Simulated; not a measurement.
Run report: Al$_{4}$Ga$_{4}$AsN$_{7}$, geometry relaxation (part 1 of 2)

The run: geometry relaxation of Al$_{4}$Ga$_{4}$AsN$_{7}$ (P3m1, 16 atoms in the cell). Method and program: DFT LDA, scalar-relativistic, plane waves, PAW, no spin polarisation.

The structure derives from a Materials Project entry. It belongs to a series of runs on one base structure; here: 1 of 8 N sites taken by As, cell and atoms relaxed.

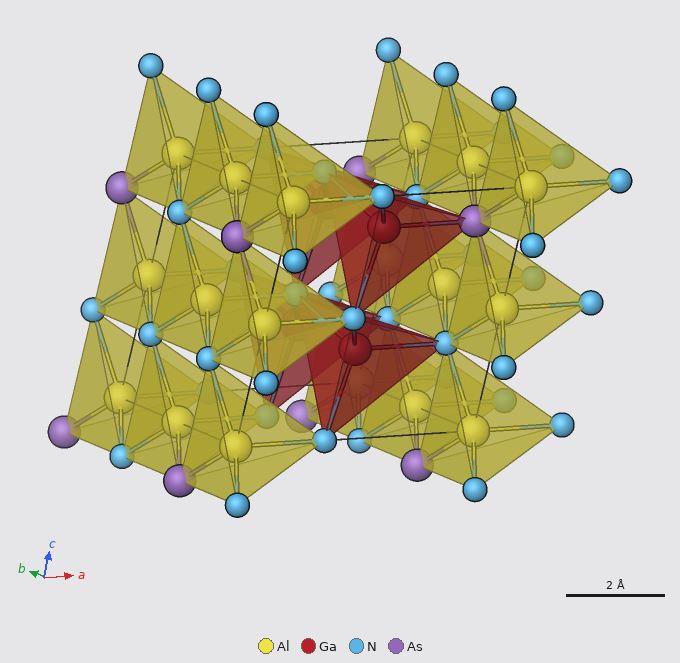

Fig. 1: The starting structure (polyhedral view of the cell of the calculation, seen slightly off an axis; polyhedra are completed across the faces of the cell). An atom can appear more than once, as a periodic image.

**Key numbers**

```json
{"quantity": "outcome", "value": "converged"}
{"quantity": "space group (tolerance 0.01 Å)", "value": "P3m1 (156)"}
{"quantity": "electrons treated", "value": "114"}
{"quantity": "free energy", "value": "−24283.0588 eV"}
{"quantity": "Fermi energy", "value": "9.879 eV"}
{"quantity": "gap on the k-point mesh", "value": "1.24 eV"}
{"quantity": "pressure", "value": "−0.05 GPa"}
{"quantity": "final volume", "value": "188.47 Å³"}
{"quantity": "largest force (length of the vector) at the end", "value": "0.009 eV/Å"}
{"quantity": "final cell", "value": "a = 5.214 Å, b = 6.460 Å, c = 6.460 Å, α = 120.00°, β = 90.00°, γ = 90.00°"}
{"quantity": "hardware", "value": "2 threads of Arm Neoverse V2, 24 GiB of memory available, shared host"}
{"quantity": "wall time", "value": "3.3 min (CPU time 6.5 min)"}
{"quantity": "peak memory", "value": "0.68 GiB"}
```

**Input file**
```yaml
crystal:
  lattice:
    - [0.0, 0.0, -5.2359089307]
    - [6.4489544664, -1.0e-10, 0.0]
    - [-3.2244772333, -5.5849583958, 0.0]
  atoms:
    - { symbol: Al, position: [0.0007736875, 0.0, 0.0] }
    - { symbol: Al, position: [0.0007736875, 0.5, 0.0] }
    - { symbol: Al, position: [0.0007736875, 0.0, 0.5] }
    - { symbol: Al, position: [0.0007736875, 0.5, 0.5] }
    - { symbol: Ga, position: [0.5030471706, 0.1666666667, 0.3333333333] }
    - { symbol: Ga, position: [0.5030471706, 0.6666666667, 0.3333333333] }
    - { symbol: Ga, position: [0.5030471706, 0.1666666667, 0.8333333333] }
    - { symbol: Ga, position: [0.5030471706, 0.6666666667, 0.8333333333] }
    - { symbol: "N", position: [0.885991695, 0.1666666667, 0.3333333333] }
    - { symbol: "N", position: [0.885991695, 0.6666666667, 0.3333333333] }
    - { symbol: As, position: [0.885991695, 0.1666666667, 0.8333333333] }
    - { symbol: "N", position: [0.885991695, 0.6666666667, 0.8333333333] }
    - { symbol: "N", position: [0.3737874369, 0.0, 0.0] }
    - { symbol: "N", position: [0.3737874369, 0.5, 0.0] }
    - { symbol: "N", position: [0.3737874369, 0.0, 0.5] }
    - { symbol: "N", position: [0.3737874369, 0.5, 0.5] }
basis:
  ecutwfc: 420
kpoints:
  mp_grid: { grid: [6, 6, 6] }
hamiltonian:
  xc: lda
scf:
  occupations: { method: gaussian, width: 0.02 }
output:
  forces: true
  stress: true
  eigenvalues: true
relax:
  adjacent_minimum: "off"
  f_tol: 0.015
  max_steps: 60
  cell: { stress_tol: 0.15 }
```

Command:
```bash
dft run input.yaml --threads 2 --pin off --max-ram 5120MiB --backend cpu --events-out ev --progress --plain --runs-dir out
```

**Output**
```
Engine: dft, aarch64-unknown-linux-gnu
Pseudopotentials: kind: paw
Pseudopotential: Al, paw, valence charge 3, recommended cutoff 420 eV (normal), Al.paw
Pseudopotential: Ga, paw, valence charge 13, recommended cutoff 420 eV (normal), Ga.paw
Pseudopotential: N, paw, valence charge 5, recommended cutoff 420 eV (normal), N.paw
Pseudopotential: As, paw, valence charge 15, recommended cutoff 420 eV (normal), As.paw
Functional definition: SPW92
  exchange = slater_x
  correlation = pw_c
Crystal: 16 atoms, lattice volume = 188.582 Å³
Basis set: ecut = 420 eV, 3713 PW (Γ)
Bands: 73, of which v1, the nominal top of the filled ones, is band 57 counted from 1 (56 counted from 0)
Symmetry: 6 space group operations
Space group: P3m1 (ITA 156), of the structure as read, at distance tolerance 5.7e-5 Å
k-points: 34 of 216 (time reversal used)
Non-local potential: Al, projectors of the file, l = 0: 2, l = 1: 2, l = 2: 1
Non-local potential: Ga, projectors of the file, l = 0: 2, l = 1: 2, l = 2: 3, l = 3: 1
Non-local potential: N, projectors of the file, l = 0: 2, l = 1: 2, l = 2: 1
Non-local potential: As, projectors of the file, l = 0: 2, l = 1: 2, l = 2: 3, l = 3: 1
PAW form: soft (Blöchl's): semilocal exchange-correlation on the pseudo side does not see the compensation charge
PAW frozen core: Al, regenerated for the run's functional, and the local potential with it (the file was generated under x = pbe(κ = 0.804, μ = 0.2195149727645171), c = pbe(β = 0.06672455060314922))
PAW frozen core: Ga, regenerated for the run's functional, and the local potential with it (the file was generated under x = pbe(κ = 0.804, μ = 0.2195149727645171), c = pbe(β = 0.06672455060314922))
PAW frozen core: N, regenerated for the run's functional, and the local potential with it (the file was generated under x = pbe(κ = 0.804, μ = 0.2195149727645171), c = pbe(β = 0.06672455060314922))
PAW frozen core: As, regenerated for the run's functional, and the local potential with it (the file was generated under x = pbe(κ = 0.804, μ = 0.2195149727645171), c = pbe(β = 0.06672455060314922))
PAW one-centre angular grid: Al, 110 points (default); XC on 64 Gauss nodes
PAW one-centre angular grid: Ga, 590 points (default); XC on 64 Gauss nodes
PAW one-centre angular grid: N, 110 points (default); XC on 64 Gauss nodes
PAW one-centre angular grid: As, 590 points (default); XC on 64 Gauss nodes
Initial density: superposition of atomic densities (neutral atoms: chi_scale 0, normalization atom), corrected by the library's trained network
Initial wavefunctions: pseudopotential atomic-orbital guess
Functional: x = slater, c = lda
SCF iter   1: F=—  HF=-24278.439465 eV  |F-HF|=—  |Δ(HF+E_count)|=         —  Δρ=1.08e-2  dr2=2.31e-1  ethr=1.77e-3  ⟨swp⟩=6.7  Hψ=10209  notcnv=0  defer=54
preconditioner: auto → Resta (q_TF=auto, 2.509 Å⁻¹)  ε∞=4.4  [insulator: Δε(μ)=2.334 eV  Ē_g=14.954 eV  σ=0.020 eV  W_gap=1.00  n_scr=46 (ndim 8)  ℏωp=27.6 eV  f_vac=0.000  D(μ)=0.00/eV (n_scr^D=0)  ε∞_Penn≈4.4]
SCF iter   2: F=—  HF=-24278.374486 eV  |F-HF|=—  |Δ(HF+E_count)|=   6.50e-2  Δρ=3.64e-3  dr2=2.74e-2  ethr=2.02e-4  ⟨swp⟩=2.1  Hψ=3859  notcnv=0  defer=335
SCF iter   3: F=—  HF=-24278.366080 eV  |F-HF|=—  |Δ(HF+E_count)|=   8.41e-3  Δρ=1.66e-3  dr2=7.61e-3  ethr=2.41e-5  ⟨swp⟩=2.4  Hψ=2793  notcnv=0  defer=335
SCF iter   4: F=—  HF=-24278.363112 eV  |F-HF|=—  |Δ(HF+E_count)|=   2.97e-3  Δρ=3.88e-4  dr2=2.98e-4  ethr=6.67e-6  ⟨swp⟩=2.0  Hψ=3223  notcnv=0  defer=335
SCF iter   5: F=—  HF=-24278.363052 eV  |F-HF|=—  |Δ(HF+E_count)|=   6.05e-5  Δρ=2.36e-4  dr2=1.16e-4  ethr=2.62e-7  ⟨swp⟩=2.0  Hψ=4085  notcnv=0  defer=335
SCF iter   6: F=—  HF=-24278.363011 eV  |F-HF|=—  |Δ(HF+E_count)|=   4.14e-5  Δρ=3.92e-5  dr2=2.53e-6  ethr=1.02e-7  ⟨swp⟩=2.0  Hψ=3892  notcnv=0  defer=335
SCF iter   7: F=—  HF=-24278.362987 eV  |F-HF|=—  |Δ(HF+E_count)|=   2.37e-5  Δρ=1.41e-5  dr2=3.47e-7  ethr=2.22e-9  ⟨swp⟩=2.0  Hψ=4397  notcnv=0  defer=335
SCF iter   8: F=-24278.362986 eV  HF=-24278.362986 eV  |F-HF|=3.07e-8  |Δ(HF+E_count)|=   4.90e-7  Δρ=5.39e-6  dr2=4.55e-8  ethr=8.77e-11  ⟨swp⟩=12.2  Hψ=12514  notcnv=0
SCF 1 converged in 8 iterations: F = -24278.362986 eV  dr2 = 4.55e-8
  greatest PAW one-centre occupation: 0.999 electrons in one spin orbital (limit 2), on the As atom at site 10 (counted from 0), in its partial waves of l = 2
relax step   1: F+E_penalty+E_count = -24278.36298637 eV  Δ(F+E_penalty+E_count) = +0.000e0 eV  max|allowed force component| = 9.605e0 eV/Å  Δτ_max = 0.0000 Å  P = +6.962 GPa  Ω = 188.582 Å³  (8 SCF iters, dr2 threshold 1.00e-7 eV, accepted)
Crystal: 16 atoms, lattice volume = 192.028 Å³
Initial density: handed on by an earlier stage of this run
Initial wavefunctions: those handed on with the density
iter 1 solved again at ethr=3.15e-4 eV; its pass at ethr=3.10e-3 eV (dr2=3.59e-1 eV) is discarded
SCF iter   1: F=—  HF=-24282.651246 eV  |F-HF|=—  |Δ(HF+E_count)|=         —  Δρ=1.82e-2  dr2=3.61e-1  ethr=3.15e-4  ⟨swp⟩=4.0  Hψ=12566  notcnv=0
preconditioner: auto → Resta (q_TF=auto, 2.501 Å⁻¹)  ε∞=4.4  [insulator: Δε(μ)=1.531 eV  Ē_g=14.888 eV  σ=0.020 eV  W_gap=1.00  n_scr=46 (ndim 8)  ℏωp=27.3 eV  f_vac=0.000  D(μ)=0.00/eV (n_scr^D=0)  ε∞_Penn≈4.4]
SCF iter   2: F=—  HF=-24282.555921 eV  |F-HF|=—  |Δ(HF+E_count)|=   9.53e-2  Δρ=8.80e-3  dr2=7.82e-2  ethr=3.15e-4  ⟨swp⟩=3.1  Hψ=5047  notcnv=0
SCF iter   3: F=—  HF=-24282.536237 eV  |F-HF|=—  |Δ(HF+E_count)|=   1.97e-2  Δρ=2.89e-3  dr2=1.57e-2  ethr=6.86e-5  ⟨swp⟩=3.6  Hψ=5231  notcnv=0
SCF iter   4: F=—  HF=-24282.532350 eV  |F-HF|=—  |Δ(HF+E_count)|=   3.89e-3  Δρ=7.47e-4  dr2=1.53e-3  ethr=1.37e-5  ⟨swp⟩=2.9  Hψ=5072  notcnv=0  defer=9
SCF iter   5: F=—  HF=-24282.532027 eV  |F-HF|=—  |Δ(HF+E_count)|=   3.23e-4  Δρ=3.70e-4  dr2=3.67e-4  ethr=1.34e-6  ⟨swp⟩=2.0  Hψ=4411  notcnv=0  defer=9
SCF iter   6: F=—  HF=-24282.531874 eV  |F-HF|=—  |Δ(HF+E_count)|=   1.53e-4  Δρ=7.10e-5  dr2=1.19e-5  ethr=3.22e-7  ⟨swp⟩=2.0  Hψ=4422  notcnv=0  defer=9
SCF iter   7: F=-24282.531875 eV  HF=-24282.531876 eV  |F-HF|=9.98e-7  |Δ(HF+E_count)|=   1.80e-6  Δρ=2.47e-5  dr2=1.04e-6  ethr=1.40e-9  ⟨swp⟩=10.4  Hψ=13136  notcnv=0
SCF 2 converged in 7 iterations: F = -24282.531875 eV  dr2 = 1.04e-6
relax step   2: F+E_penalty+E_count = -24282.53187457 eV  Δ(F+E_penalty+E_count) = -4.169e0 eV  max|allowed force component| = 2.015e0 eV/Å  Δτ_max = 0.1950 Å  P = -2.095 GPa  Ω = 192.028 Å³  energy of the carried Pulay correction = -1.139e-2 eV  (7 SCF iters, dr2 threshold 1.60e-6 eV, accepted)
Crystal: 16 atoms, lattice volume = 190.187 Å³
iter 1 solved again at ethr=1.08e-4 eV; its pass at ethr=3.10e-3 eV (dr2=1.23e-1 eV) is discarded
SCF iter   1: F=—  HF=-24283.011201 eV  |F-HF|=—  |Δ(HF+E_count)|=         —  Δρ=1.26e-2  dr2=1.23e-1  ethr=1.08e-4  ⟨swp⟩=4.9  Hψ=9994  notcnv=0  defer=4
preconditioner: auto → Resta (q_TF=auto, 2.505 Å⁻¹)  ε∞=4.4  [insulator: Δε(μ)=1.347 eV  Ē_g=14.965 eV  σ=0.020 eV  W_gap=1.00  n_scr=46 (ndim 8)  ℏωp=27.5 eV  f_vac=0.000  D(μ)=0.00/eV (n_scr^D=0)  ε∞_Penn≈4.4]
SCF iter   2: F=—  HF=-24282.976323 eV  |F-HF|=—  |Δ(HF+E_count)|=   3.49e-2  Δρ=5.91e-3  dr2=2.52e-2  ethr=1.08e-4  ⟨swp⟩=2.9  Hψ=4597  notcnv=0  defer=11
SCF iter   3: F=—  HF=-24282.969877 eV  |F-HF|=—  |Δ(HF+E_count)|=   6.45e-3  Δρ=1.26e-3  dr2=2.45e-3  ethr=2.21e-5  ⟨swp⟩=3.4  Hψ=4866  notcnv=0  defer=11
SCF iter   4: F=—  HF=-24282.969466 eV  |F-HF|=—  |Δ(HF+E_count)|=   4.11e-4  Δρ=3.47e-4  dr2=2.34e-4  ethr=2.15e-6  ⟨swp⟩=2.1  Hψ=4813  notcnv=0  defer=11
SCF iter   5: F=—  HF=-24282.969451 eV  |F-HF|=—  |Δ(HF+E_count)|=   1.49e-5  Δρ=1.84e-4  dr2=6.53e-5  ethr=2.05e-7  ⟨swp⟩=2.0  Hψ=4210  notcnv=0  defer=11
SCF iter   6: F=—  HF=-24282.969418 eV  |F-HF|=—  |Δ(HF+E_count)|=   3.30e-5  Δρ=3.62e-5  dr2=3.78e-6  ethr=5.72e-8  ⟨swp⟩=2.0  Hψ=4226  notcnv=0  defer=11
SCF iter   7: F=-24282.969417 eV  HF=-24282.969418 eV  |F-HF|=9.12e-7  |Δ(HF+E_count)|=   7.39e-8  Δρ=1.93e-5  dr2=7.32e-7  ethr=1.40e-9  ⟨swp⟩=9.0  Hψ=12533  notcnv=0
SCF 3 converged in 7 iterations: F = -24282.969417 eV  dr2 = 7.32e-7
relax step   3: F+E_penalty+E_count = -24282.96941723 eV  Δ(F+E_penalty+E_count) = -4.375e-1 eV  max|allowed force component| = 8.824e-1 eV/Å  Δτ_max = 0.1473 Å  P = -1.253 GPa  Ω = 190.187 Å³  energy of the carried Pulay correction = -5.330e-3 eV  (7 SCF iters, dr2 threshold 1.60e-6 eV, accepted)
Crystal: 16 atoms, lattice volume = 188.611 Å³
iter 1 solved again at ethr=4.93e-5 eV; its pass at ethr=3.10e-3 eV (dr2=5.61e-2 eV) is discarded
SCF iter   1: F=—  HF=-24283.070977 eV  |F-HF|=—  |Δ(HF+E_count)|=         —  Δρ=7.45e-3  dr2=5.74e-2  ethr=4.93e-5  ⟨swp⟩=4.1  Hψ=10148  notcnv=0
preconditioner: auto → Resta (q_TF=auto, 2.509 Å⁻¹)  ε∞=4.4  [insulator: Δε(μ)=1.225 eV  Ē_g=14.995 eV  σ=0.020 eV  W_gap=1.00  n_scr=46 (ndim 8)  ℏωp=27.6 eV  f_vac=0.000  D(μ)=0.00/eV (n_scr^D=0)  ε∞_Penn≈4.4]
SCF iter   2: F=—  HF=-24283.054379 eV  |F-HF|=—  |Δ(HF+E_count)|=   1.66e-2  Δρ=3.31e-3  dr2=8.94e-3  ethr=4.93e-5  ⟨swp⟩=3.1  Hψ=4763  notcnv=0
SCF iter   3: F=—  HF=-24283.052064 eV  |F-HF|=—  |Δ(HF+E_count)|=   2.31e-3  Δρ=7.87e-4  dr2=8.22e-4  ethr=7.84e-6  ⟨swp⟩=2.5  Hψ=4707  notcnv=0
SCF iter   4: F=—  HF=-24283.052026 eV  |F-HF|=—  |Δ(HF+E_count)|=   3.87e-5  Δρ=2.06e-4  dr2=8.68e-5  ethr=7.21e-7  ⟨swp⟩=2.0  Hψ=4302  notcnv=0
SCF iter   5: F=—  HF=-24283.052053 eV  |F-HF|=—  |Δ(HF+E_count)|=   2.70e-5  Δρ=1.37e-4  dr2=3.71e-5  ethr=7.62e-8  ⟨swp⟩=2.0  Hψ=4237  notcnv=0
SCF iter   6: F=-24283.052041 eV  HF=-24283.052042 eV  |F-HF|=5.05e-7  |Δ(HF+E_count)|=   1.08e-5  Δρ=2.21e-5  dr2=1.44e-6  ethr=1.40e-9  ⟨swp⟩=7.9  Hψ=14023  notcnv=0
SCF 4 converged in 6 iterations: F = -24283.052041 eV  dr2 = 1.44e-6
relax step   4: F+E_penalty+E_count = -24283.05204142 eV  Δ(F+E_penalty+E_count) = -8.262e-2 eV  max|allowed force component| = 1.402e-1 eV/Å  Δτ_max = 0.0895 Å  P = -0.071 GPa  Ω = 188.611 Å³  energy of the carried Pulay correction = -9.576e-5 eV  (6 SCF iters, dr2 threshold 1.60e-6 eV, accepted)
Crystal: 16 atoms, lattice volume = 188.387 Å³
iter 1 solved again at ethr=3.85e-6 eV; its pass at ethr=3.10e-3 eV (dr2=4.39e-3 eV) is discarded
SCF iter   1: F=—  HF=-24283.060376 eV  |F-HF|=—  |Δ(HF+E_count)|=         —  Δρ=2.07e-3  dr2=4.51e-3  ethr=3.85e-6  ⟨swp⟩=4.2  Hψ=8672  notcnv=0  defer=1
preconditioner: auto → Resta (q_TF=auto, 2.509 Å⁻¹)  ε∞=4.4  [insulator: Δε(μ)=1.238 eV  Ē_g=14.990 eV  σ=0.020 eV  W_gap=1.00  n_scr=46 (ndim 8)  ℏωp=27.6 eV  f_vac=0.000  D(μ)=0.00/eV (n_scr^D=0)  ε∞_Penn≈4.4]
SCF iter   2: F=—  HF=-24283.059087 eV  |F-HF|=—  |Δ(HF+E_count)|=   1.29e-3  Δρ=1.01e-3  dr2=1.05e-3  ethr=3.85e-6  ⟨swp⟩=2.1  Hψ=3984  notcnv=0  defer=1
SCF iter   3: F=—  HF=-24283.058753 eV  |F-HF|=—  |Δ(HF+E_count)|=   3.34e-4  Δρ=1.77e-4  dr2=6.29e-5  ethr=9.20e-7  ⟨swp⟩=2.0  Hψ=4309  notcnv=0  defer=1
SCF iter   4: F=—  HF=-24283.058746 eV  |F-HF|=—  |Δ(HF+E_count)|=   7.83e-6  Δρ=7.08e-5  dr2=1.02e-5  ethr=5.51e-8  ⟨swp⟩=2.0  Hψ=4074  notcnv=0  defer=1
SCF iter   5: F=—  HF=-24283.058744 eV  |F-HF|=—  |Δ(HF+E_count)|=   1.20e-6  Δρ=2.83e-5  dr2=1.50e-6  ethr=8.95e-9  ⟨swp⟩=2.3  Hψ=3294  notcnv=0  defer=1
SCF iter   6: F=-24283.058744 eV  HF=-24283.058744 eV  |F-HF|=5.55e-8  |Δ(HF+E_count)|=   2.89e-7  Δρ=6.37e-6  dr2=1.04e-7  ethr=1.08e-9  ⟨swp⟩=9.0  Hψ=11480  notcnv=0
SCF 5 converged in 6 iterations: F = -24283.058744 eV  dr2 = 1.04e-7
relax step   5: F+E_penalty+E_count = -24283.05874406 eV  Δ(F+E_penalty+E_count) = -6.703e-3 eV  max|allowed force component| = 1.014e-1 eV/Å  Δτ_max = 0.0224 Å  P = +0.060 GPa  Ω = 188.387 Å³  energy of the carried Pulay correction = +6.518e-4 eV  (6 SCF iters, dr2 threshold 1.23e-6 eV, accepted)
Crystal: 16 atoms, lattice volume = 188.294 Å³
Basis set: ecut = 420 eV, 3689 PW (Γ)
iter 1 solved again at ethr=3.49e-7 eV; its pass at ethr=3.10e-3 eV (dr2=3.98e-4 eV) is discarded
SCF iter   1: F=—  HF=-24283.059458 eV  |F-HF|=—  |Δ(HF+E_count)|=         —  Δρ=4.17e-4  dr2=4.08e-4  ethr=3.49e-7  ⟨swp⟩=2.4  Hψ=9101  notcnv=0  defer=1
preconditioner: auto → Resta (q_TF=auto, 2.509 Å⁻¹)  ε∞=4.4  [insulator: Δε(μ)=1.242 eV  Ē_g=14.994 eV  σ=0.020 eV  W_gap=1.00  n_scr=46 (ndim 8)  ℏωp=27.6 eV  f_vac=0.000  D(μ)=0.00/eV (n_scr^D=0)  ε∞_Penn≈4.4]
SCF iter   2: F=—  HF=-24283.059349 eV  |F-HF|=—  |Δ(HF+E_count)|=   1.09e-4  Δρ=2.05e-4  dr2=8.62e-5  ethr=3.49e-7  ⟨swp⟩=2.0  Hψ=2981  notcnv=0
SCF iter   3: F=—  HF=-24283.059321 eV  |F-HF|=—  |Δ(HF+E_count)|=   2.72e-5  Δρ=5.16e-5  dr2=4.73e-6  ethr=7.56e-8  ⟨swp⟩=2.0  Hψ=3322  notcnv=0
SCF iter   4: F=-24283.059320 eV  HF=-24283.059320 eV  |F-HF|=2.63e-7  |Δ(HF+E_count)|=   1.36e-6  Δρ=1.42e-5  dr2=3.96e-7  ethr=5.63e-10  ⟨swp⟩=9.1  Hψ=12369  notcnv=0
SCF 6 converged in 4 iterations: F = -24283.059320 eV  dr2 = 3.96e-7
relax step   6: F+E_penalty+E_count = -24283.05931982 eV  Δ(F+E_penalty+E_count) = -5.758e-4 eV  max|allowed force component| = 6.511e-2 eV/Å  Δτ_max = 0.0093 Å  P = +0.118 GPa  Ω = 188.294 Å³  energy of the carried Pulay correction = +9.634e-4 eV  (4 SCF iters, dr2 threshold 6.42e-7 eV, accepted)
Crystal: 16 atoms, lattice volume = 188.473 Å³
iter 1 solved again at ethr=1.60e-7 eV; its pass at ethr=3.10e-3 eV (dr2=1.82e-4 eV) is discarded
SCF iter   1: F=—  HF=-24283.058957 eV  |F-HF|=—  |Δ(HF+E_count)|=         —  Δρ=3.18e-4  dr2=1.86e-4  ethr=1.60e-7  ⟨swp⟩=3.0  Hψ=8015  notcnv=0
preconditioner: auto → Resta (q_TF=auto, 2.509 Å⁻¹)  ε∞=4.4  [insulator: Δε(μ)=1.235 eV  Ē_g=14.986 eV  σ=0.020 eV  W_gap=1.00  n_scr=46 (ndim 8)  ℏωp=27.6 eV  f_vac=0.000  D(μ)=0.00/eV (n_scr^D=0)  ε∞_Penn≈4.4]
SCF iter   2: F=—  HF=-24283.058907 eV  |F-HF|=—  |Δ(HF+E_count)|=   5.00e-5  Δρ=1.42e-4  dr2=3.15e-5  ethr=1.60e-7  ⟨swp⟩=2.0  Hψ=3215  notcnv=0
SCF iter   3: F=—  HF=-24283.058898 eV  |F-HF|=—  |Δ(HF+E_count)|=   9.33e-6  Δρ=4.31e-5  dr2=3.58e-6  ethr=2.76e-8  ⟨swp⟩=2.0  Hψ=3333  notcnv=0
SCF iter   4: F=-24283.058896 eV  HF=-24283.058897 eV  |F-HF|=1.58e-7  |Δ(HF+E_count)|=   8.96e-7  Δρ=1.08e-5  dr2=2.44e-7  ethr=2.32e-10  ⟨swp⟩=7.4  Hψ=13103  notcnv=0
SCF 7 converged in 4 iterations: F = -24283.058896 eV  dr2 = 2.44e-7
relax step   7: F+E_penalty+E_count = -24283.05889650 eV  Δ(F+E_penalty+E_count) = +4.233e-4 eV  max|allowed force component| = 8.528e-3 eV/Å  Δτ_max = 0.0055 Å  P = -0.042 GPa  Ω = 188.473 Å³  energy of the carried Pulay correction = +3.637e-4 eV  (4 SCF iters, dr2 threshold 2.65e-7 eV, accepted)
Initial wavefunctions: pseudopotential atomic-orbital guess (no wavefunctions were taken with the density)
iter 1 solved again at ethr=6.88e-8 eV; its pass at ethr=3.10e-3 eV (dr2=7.84e-5 eV) is discarded
SCF iter   1: F=—  HF=-24283.058785 eV  |F-HF|=—  |Δ(HF+E_count)|=         —  Δρ=6.77e-5  dr2=5.71e-7  ethr=6.88e-8  ⟨swp⟩=4.1  Hψ=16775  notcnv=0
preconditioner: auto → Resta (q_TF=auto, 2.509 Å⁻¹)  ε∞=4.4  [insulator: Δε(μ)=1.236 eV  Ē_g=14.987 eV  σ=0.020 eV  W_gap=1.00  n_scr=46 (ndim 8)  ℏωp=27.6 eV  f_vac=0.000  D(μ)=0.00/eV (n_scr^D=0)  ε∞_Penn≈4.4]
SCF iter   2: F=—  HF=-24283.058762 eV  |F-HF|=—  |Δ(HF+E_count)|=   2.31e-5  Δρ=3.46e-5  dr2=1.67e-7  ethr=5.01e-10  ⟨swp⟩=2.0  Hψ=3826  notcnv=0
SCF iter   3: F=—  HF=-24283.058763 eV  |F-HF|=—  |Δ(HF+E_count)|=   1.30e-6  Δρ=7.13e-6  dr2=3.55e-8  ethr=1.47e-10  ⟨swp⟩=2.0  Hψ=4041  notcnv=0
SCF iter   4: F=—  HF=-24283.058763 eV  |F-HF|=—  |Δ(HF+E_count)|=   2.26e-8  Δρ=1.76e-6  dr2=2.30e-9  ethr=3.12e-11  ⟨swp⟩=2.0  Hψ=4187  notcnv=0
SCF iter   5: F=-24283.058763 eV  HF=-24283.058763 eV  |F-HF|=4.77e-10  |Δ(HF+E_count)|=   2.95e-9  Δρ=5.96e-7  dr2=5.24e-10  ethr=1.26e-12  ⟨swp⟩=5.3  Hψ=8809  notcnv=0
SCF 8 converged in 5 iterations: F = -24283.058763 eV  dr2 = 5.24e-10
relax step   8: F+E_penalty+E_count = -24283.05876316 eV  Δ(F+E_penalty+E_count) = +1.333e-4 eV  max|allowed force component| = 8.395e-3 eV/Å  Δτ_max = 0.0000 Å  P = -0.050 GPa  Ω = 188.473 Å³  stress off target by 5.81e-2 GPa  SCF on the basis re-selected at this cell (its energy is not comparable with the rows above)  (5 SCF iters)
```

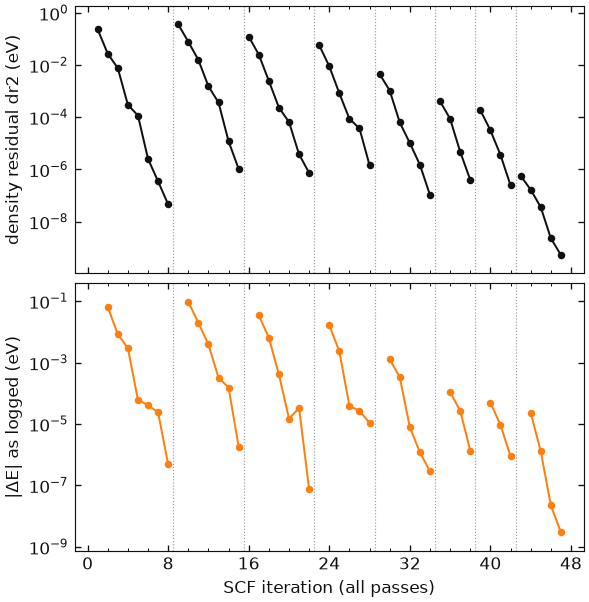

Fig. 2: Convergence of the self-consistent field: density residual dr2 and size of the energy change against the SCF iteration. The dotted lines part the SCF passes of the relaxation: geometry steps, rejected trials and re-solves on a re-selected basis. The 8 passes take 4 to 8 iterations each, 47 in all.
